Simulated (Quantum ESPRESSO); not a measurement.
# Simulated emission lines of Li₂HfF₆

Li₂HfF₆, trigonal, space group P3̄1m (No. 162), with a = 4.975 Å and c = 4.645 Å. Computed with PBEsol in Quantum ESPRESSO (a plane-wave cutoff of 544 eV and 6 × 6 × 6 k-points). Each emission line was made from the density of states around the emitting atom, broadened by 0.3 eV (Gaussian, full width), by the core hole's lifetime and by 0.05 eV more for each eV of depth, for the lifetime of the hole that is left in the band, without transition matrix elements; energies count from the valence-band top, not from the core level.

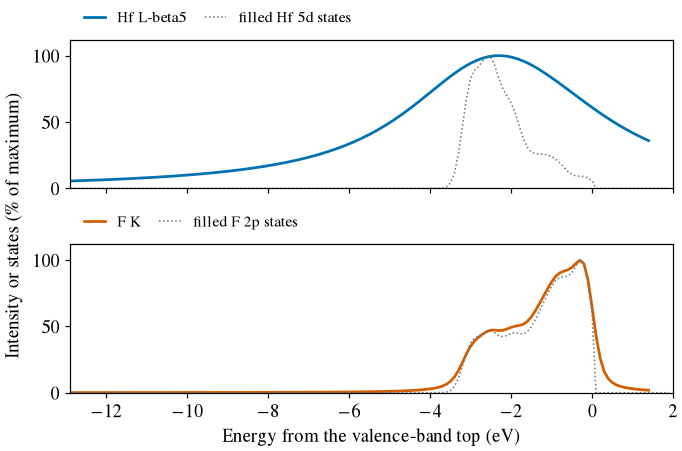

Maxima of at least 15 % of a line's height: Hf L-beta5 at −2.3 eV; F K at −2.5 eV (47 %) and −0.3 eV (100 %). Each line shows only some of the states around its own atom: Hf L-beta5 the d states of Hf; F K the p states of F.

Spin–orbit coupling is left out; with Hf it would split and shift some states.

Measured cost of this study's runs, whether or not they are used above (PBEsol, Li2HfF6, 9 atoms, k-mesh 6×6×6, cutoff 544.2 eV), all on 2 MPI ranks of Arm Neoverse V1, shared host:

| program | run | wall time |
| --- | --- | --- |
| Quantum ESPRESSO's pw.x | SCF | 46 s |
| Quantum ESPRESSO's projwfc.x | projections | 4.5 s |

Each time is that of one step. Some steps read the files of earlier runs, which need not all be listed here.

[This study's Quantum ESPRESSO runs used version 7.5.]
